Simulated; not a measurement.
# WC+ (octet): one geometry, many settings

Aim: run WC+ (octet) at one geometry under a spread of methods and options, and see what each costs and gives.

The runs use an electronic-structure code, Gaussian basis; the settings change from run to run.

13 further runs of the same task are left out: 2 that didn't finish, 11 set aside as unsound or not needed.

### Step 1. The system

The geometry is a PBE0/def2-TZVP stationary point (not a proven minimum) of the parent state, kept for this charge and spin. No spin-orbit coupling is included. Elements past krypton take def2 core potentials.

2 atoms, charge 1, spin multiplicity 8.

Atoms are counted from 1 here; the program's logs count them from 0.

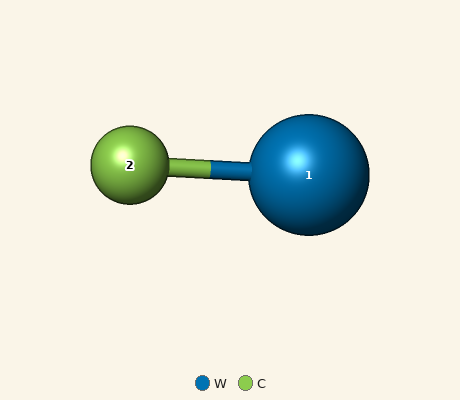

The geometry (tungsten blue, carbon green); atoms are numbered from 1 in the order of the file.

As a file:

```xyz
2
charge 1, multiplicity 8
W     0.00000    0.00000    0.00000
C     0.00000    0.00000    1.92320
```

### Step 2. HF/def2-mTZVP

in.yaml reads:

```yaml
crystal:
  periodic: [false, false, false]
  atoms:
    - {symbol: W, position_ang: [0.000000, 0.000000, 0.000000]}
    - {symbol: C, position_ang: [0.000000, 0.000000, 1.923200]}
basis:
  gaussian: {orbitals: def2-mTZVP, fitting: {mean_field: def2-universal-jkfit}}
total_charge: 1
magnetization: {spin_polarized: false, initial_magnetization: 7}
hamiltonian: {xc: hf}
scf: {lower_state_search: off}
output: {orbitals: {seedname: orbitals}}
```

On the command line:

```sh
> dft run in.yaml --threads 1 --pin off --events-out ev --progress --plain --max-ram 2393MiB
```

The program printed:

```text
Functional definition: HF
  name "HF"
  cite "Fock, Z. Phys. 61, 126 (1930) doi:10.1007/BF01340294"
  parent pbe
  exchange = exact_x
  correlation = 0
these checks for a lower state are left out or cut short: stability, starts, cluster_reference, orbital_swaps, neighbouring_geometries, increment
302 factors; integrals over basis functions are off by at most 1.5e-1 eV
mean field evaluation 1: about -2823.3855 eV, gradient 1.4e1 eV
mean field evaluation 2: about -2824.1627 eV, gradient 4.0e0 eV
mean field evaluation 4: about -2824.3218 eV, gradient 9.1e-1 eV
mean field evaluation 8: about -2824.3445 eV, gradient 1.9e-6 eV
mean field -2824.34451641 eV, -103.7927465685 hartree, gradient 1.9e-6 eV, S^2 15.750000; 0 other end points of the search recorded, 0 dependent functions left out
reference -2824.34451641 eV, -103.7927465685 hartree; 13, 6 occupied and 42, 49 virtual orbitals, 302 factors
Total energy: -2824.34451641 eV, -103.7927465685 hartree
Checks for a lower state left out: stability, starts, cluster_reference, orbital_swaps, neighbouring_geometries, increment
```

Run time: 0.21 s. Hardware: 1 thread of Arm Neoverse V1, shared host.

### Step 3. HF/def2-mTZVP

in.yaml, as its differences from that of step 2:

```diff
@@ -6,3 +6,3 @@
 basis:
-  gaussian: {orbitals: def2-mTZVP, fitting: {mean_field: def2-universal-jkfit}}
+  gaussian: {orbitals: def2-mTZVP, point_charges: [{charge: 0.50, position_ang: [2.978, 0.790, -0.404]}]}
 total_charge: 1
```

The command is unchanged.

The program printed:

```text
Functional definition: HF
  name "HF"
  cite "Fock, Z. Phys. 61, 126 (1930) doi:10.1007/BF01340294"
  parent pbe
  exchange = exact_x
  correlation = 0
these checks for a lower state are left out or cut short: stability, starts, cluster_reference, orbital_swaps, neighbouring_geometries, increment
583 factors; integrals over basis functions are off by at most 3.5e-4 eV
mean field evaluation 1: about -2821.1574 eV, gradient 1.3e1 eV
mean field evaluation 2: about -2821.3341 eV, gradient 1.3e1 eV
mean field evaluation 4: about -2822.2274 eV, gradient 2.4e0 eV
mean field evaluation 8: about -2822.2800 eV, gradient 4.9e-1 eV
mean field evaluation 16: about -2822.2859 eV, gradient 1.9e-5 eV
mean field -2822.28593537 eV, -103.7170951108 hartree, gradient 3.1e-6 eV, S^2 15.750000; 0 other end points of the search recorded, 0 dependent functions left out
reference -2822.28593537 eV, -103.7170951108 hartree; 13, 6 occupied and 42, 49 virtual orbitals, 583 factors
Total energy: -2822.28593537 eV, -103.7170951108 hartree
Checks for a lower state left out: stability, starts, cluster_reference, orbital_swaps, neighbouring_geometries, increment
```

It took 0.57 s on 1 thread of Arm Neoverse V1, shared host.

### Step 4. CCSD on UHF/def2-SVP

in.yaml reads:

```yaml
crystal:
  periodic: [false, false, false]
  atoms:
    - {symbol: W, position_ang: [0.000000, 0.000000, 0.000000]}
    - {symbol: C, position_ang: [0.000000, 0.000000, 1.923200]}
basis:
  gaussian: {orbitals: def2-SVP}
total_charge: 1
magnetization: {spin_polarized: true, initial_magnetization: 7}
correlation: {method: ccsd, electrons: outside_noble_gas, diis_vectors: 1}
output: {forces: true}
```

The command is unchanged.

The program printed, shortened:

```text
Functional definition: HF
  name "HF"
  cite "Fock, Z. Phys. 61, 126 (1930) doi:10.1007/BF01340294"
  parent pbe
[...]
463 factors; integrals over basis functions are off by at most 1.2e-3 eV
[...]
mean field -2823.60870659 eV, -103.7657060565 hartree, gradient 2.6e-6 eV, S^2 15.756358; 10 other end points of the search recorded, 0 dependent functions left out
determinant -2823.60870659 eV, -103.7657060565 hartree, with singles and doubles -2827.33265074 eV, -103.9025584800 hartree
determinant -2822.26061750 eV, -103.7161646961 hartree, with singles and doubles -2825.57720527 eV, -103.8380470486 hartree
determinant -2822.15961185 eV, -103.7124528070 hartree, with singles and doubles -2825.48306911 eV, -103.8345876086 hartree
determinant -2821.50450949 eV, -103.6883782393 hartree, with singles and doubles -2825.25037601 eV, -103.8260362950 hartree
determinant -2820.13113628 eV, -103.6379077047 hartree, with singles and doubles -2823.53969151 eV, -103.7631697992 hartree
5 core orbitals not correlated: weight in the atoms' cores, before any rotation towards them, 0.997 or more for the frozen orbitals, at most 0.002 for the correlated occupied ones
reference -2823.60870659 eV, -103.7657060565 hartree; 8, 1 occupied and 33, 40 virtual orbitals, 463 factors
second order -3.13754179 eV of doubles, -0.00000000 eV of singles
cycle   1  -3.72471797 eV  change   -7.7e-4 eV  update   1.1e-3
[...]
cycle  15  -3.72529792 eV  change   -7.8e-7 eV  update   6.5e-7
[...]
Total energy: -2827.33400451 eV, -103.9026082300 hartree
Atom 0 at     0.000000     0.000000     0.000000 Å, force     0.000000     0.000000    -4.761320 eV/Å
Atom 1 at     0.000000     0.000000     1.923200 Å, force    -0.000000    -0.000000     4.761320 eV/Å
Dipole moment:    -0.000000     0.000000    -0.211377 e Å
```

Run time: 4.9 s. Hardware: 1 thread of Arm Neoverse V1, shared host.

From the report: ⟨S²⟩ of the determinant 15.756 (pure octet: 15.75); correlation -3.7253 eV; T1 0.028; largest double amplitude 0.05.

### Step 5. BCCD(T)/def2-SVP

in.yaml reads:

```yaml
crystal:
  periodic: [false, false, false]
  atoms:
    - {symbol: W, position_ang: [0.000000, 0.000000, 0.000000]}
    - {symbol: C, position_ang: [0.000000, 0.000000, 1.923200]}
basis:
  gaussian: {orbitals: def2-SVP}
total_charge: 1
magnetization: {spin_polarized: false, initial_magnetization: 7}
hamiltonian: {xc: {name: B3LYP}, pseudopotentials: {relativity: none}}
correlation: {method: bccd_t, electrons: valence}
scf: {lower_state_search: light}
output: {forces: true}
```

Launched as before.

The program printed, shortened:

```text
Functional definition: B3LYP
  name "B3LYP"
  cite "Stephens, Devlin, Chabalowski & Frisch, J. Phys. Chem. 98, 11623 (1994) doi:10.1021/j100096a001"
  cite "Becke, Phys. Rev. A 38, 3098 (1988) doi:10.1103/PhysRevA.38.3098"
  cite "Lee, Yang & Parr, Phys. Rev. B 37, 785 (1988) doi:10.1103/PhysRevB.37.785"
  cite "Vosko, Wilk & Nusair, Can. J. Phys. 58, 1200 (1980) doi:10.1139/p80-159"
[...]
463 factors; integrals over basis functions are off by at most 1.2e-3 eV
[...]
mean field -2844.55483201 eV, -104.5354619677 hartree, gradient 1.8e-6 eV, S^2 15.750000; 2 other end points of the search recorded, 0 dependent functions left out
[...]
1 core orbitals not correlated: weight in the atoms' cores, before any rotation towards them, 1.000 or more for the frozen orbitals, at most 0.000 for the correlated occupied ones
reference -2823.14422772 eV, -103.7486367729 hartree; 12, 5 occupied and 33, 40 virtual orbitals, 463 factors
second order -6.91117849 eV of doubles, -0.32080442 eV of singles
cycle   1  -7.14382057 eV  change    8.3e-2 eV  update   7.4e-2
[...]
cycle  14  -7.33623738 eV  change   -1.6e-7 eV  update   6.6e-7
perturbative correction -0.22310732 eV, -0.0081990428 hartree
[...]
Total energy: -2830.70357242 eV, -104.0264375667 hartree
Atom 0 at     0.000000     0.000000     0.000000 Å, force    -0.000000    -0.000000    -4.560835 eV/Å
Atom 1 at     0.000000     0.000000     1.923200 Å, force     0.000000     0.000000     4.560835 eV/Å
Dipole moment:    -0.000000    -0.000000    -0.173562 e Å
```

Run time: 14 s. Hardware: 1 thread of Arm Neoverse V1, shared host; peak memory 0.26 GiB.

From the report: correlation -7.5593 eV; largest double amplitude 0.05.

### Step 6. The runs in one table

| level | correlated | functions | energy (eV) | time |
| --- | --- | --- | --- | --- |
| HF/def2-mTZVP |  | 55 | -2824.3445 | 0.21 s |
| HF/def2-mTZVP (beside a point charge) |  | 55 | -2822.2859 | 0.57 s |
| CCSD on UHF/def2-SVP | outside noble gas | 46 | -2827.3340 | 4.9 s |
| BCCD(T)/def2-SVP (on B3LYP orbitals) | valence | 46 | -2830.7036 | 14 s |

### Step 7. Summary of results

| quantity | value |
| --- | --- |
| runs | 4 |
| quickest | HF/def2-mTZVP, 0.21 s |
| slowest | BCCD(T)/def2-SVP (on B3LYP orbitals), 14 s |

Total energies in different bases, with other cores or another treatment of relativity can't be set against each other. BCCD(T)/def2-SVP (on B3LYP orbitals) took 67 times as long as HF/def2-mTZVP; the jobs differ in more than the method.
